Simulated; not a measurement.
# Direct or indirect: MgTe (F-43m)

```xyz
2
Lattice="0.0000 3.2320 3.2320 3.2320 0.0000 3.2320 3.2320 3.2320 0.0000" Properties=species:S:1:pos:R:3 pbc="T T T"
Te    1.6160    1.6160    1.6160
Mg    0.0000    0.0000    0.0000
```

Method: PBE, independent particles, without spin-orbit coupling, line width 0.1 eV (Gaussian). The band structure gives a fundamental gap of 2.42 eV. The spectrum of vertical transitions near the edge:

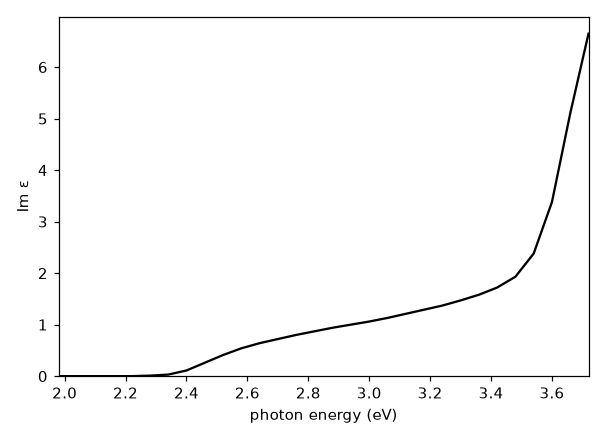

**Question.** Is the gap direct or indirect, and about where do vertical transitions set in?

**Answer.** Direct: the band path has its least direct gap at the fundamental one, 2.42 eV, and the curves rise from there. Lines are broadened by 0.1 eV, which spreads the edge.

Run times and hardware (PBE, MgTe, 2 atoms, k-mesh 6×6×6, cutoff 420 eV), all on 4 threads of Intel Xeon Platinum 8259CL at 2.50GHz (Skylake/Cascade Lake), shared host:

| run | dense mesh | wall time |
| --- | --- | --- |
| SCF and bands | – | 1.5 s |
| SCF and optical response | 8×8×8 | 8.8 s |

[Logs are printed without paths, hosts, clocks, repeated set-up lines and the standing remarks that a program may print on its own settings, such as how far it seeks lower states.]
